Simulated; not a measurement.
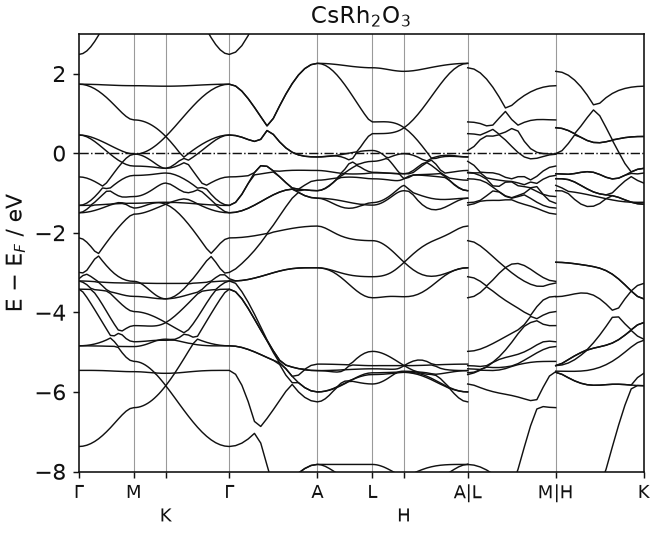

Band structure. Energies are counted from the Fermi level.

Which Bravais lattice do the labels of the path belong to?

Answer. A hexagonal (primitive) lattice: the path Γ–M–K–Γ–A–L–H–A|L–M|H–K runs through the special points of its Brillouin zone.

This input was run:

```
crystal:
  lattice:
    - [5.6332293865, 0.0, 0.0]
    - [-2.8166146933, 4.8785197541, 0.0]
    - [0.0, 0.0, 3.0496411214]
  atoms:
    - { symbol: Cs, position: [0.0, 0.0, 0.5] }
    - { symbol: Rh, position: [0.3333333333, 0.6666666667, 0.5] }
    - { symbol: Rh, position: [0.6666666667, 0.3333333333, 0.5] }
    - { symbol: O, position: [0.5, 0.5, 0.0] }
    - { symbol: O, position: [0.0, 0.5, 0.0] }
    - { symbol: O, position: [0.5, 0.0, 0.0] }
basis:
  ecutwfc: 420
kpoints:
  mp_grid: { grid: [12, 12, 12] }
  band_path:
    path:
      - [[0.0, 0.0, 0.0], [0.5, 0.0, 0.0], [0.33333333, 0.33333333, 0.0], [0.0, 0.0, 0.0], [0.0, 0.0, 0.5], [0.5, 0.0, 0.5], [0.33333333, 0.33333333, 0.5], [0.0, 0.0, 0.5]]
      - [[0.5, 0.0, 0.5], [0.5, 0.0, 0.0]]
      - [[0.33333333, 0.33333333, 0.5], [0.33333333, 0.33333333, 0.0]]
    npoints: 14
hamiltonian:
  xc: pbe
scf:
  occupations: { method: gaussian, width: 0.1 }
  n_extra_bands: 15
output:
  forces: true
  stress: true
  eigenvalues: true
  populations: true
  dos: { projected: true, de: 0.02, nscf_kmesh: { grid: [15, 15, 15] } }
  bader: true
  write_density: true
  write_potential: true
  elf: true
  volumetric_format: npy
```

Command:
```bash
dft run input.yaml --threads 1 --pin off --max-ram 2560MiB --backend cpu --events-out ev --progress --plain --runs-dir out
```

Does this material conduct, going by its bands?

Answer. A metal: 2 bands cross the Fermi level along this path.

The structure is an invented one, so it need not be a known or stable phase. The electron count is odd and the run has no spin polarisation, so a magnetic state may lie lower.

The PBE single point behind this (6 atoms in its input) took 1.9 min of wall time on one thread of Arm Neoverse V1, with a peak memory of 0.77 GiB. The host was shared, so the time is rough. The program was a development build.
